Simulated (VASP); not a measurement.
# Where the states of SrTiO₃ lie

Tausonite (SrTiO₃), cubic, space group Pm3̄m (No. 221), a = 3.896 Å. Computed with PBEsol in VASP (9 × 9 × 9 k-points). The cell was relaxed with PBEsol. Zero is the top of the valence band.

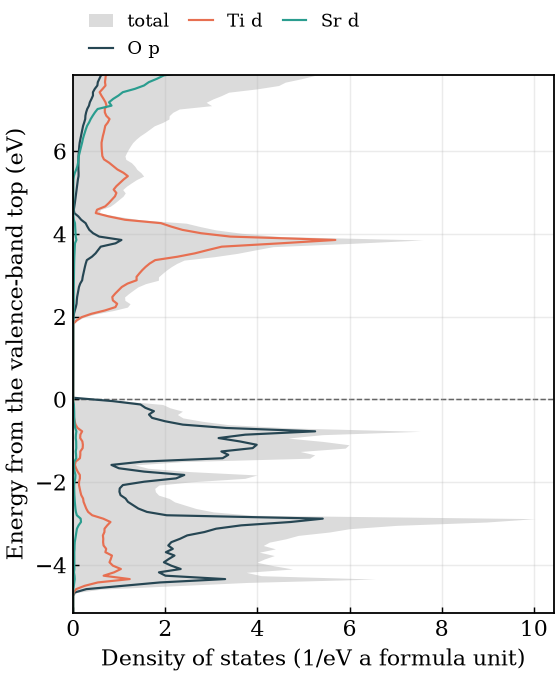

A gap of 1.85 eV parts the filled from the empty states on this mesh. A run along a band path gives 1.81 eV. From about −4.7 eV up to zero the filled states follow one another without a break and hold 18 electrons a formula unit; taken together they are mostly O p (about 60 %). The run's other 22 electrons a formula unit lie deeper. In the first eV above the gap the states are mostly Ti d (about 75 %). PBEsol as a rule gives too small a gap, so the measured one is probably larger. Shares are parts of the total, and like the curves by orbital they count only what lies inside spheres round the atoms.

Run time: 44 s on 4 MPI ranks of AMD EPYC 7R43 (Zen 3), shared host (VASP, SCF and DOS, PBEsol, SrTiO3, 5 atoms, k-mesh 9×9×9, cutoff 520 eV).
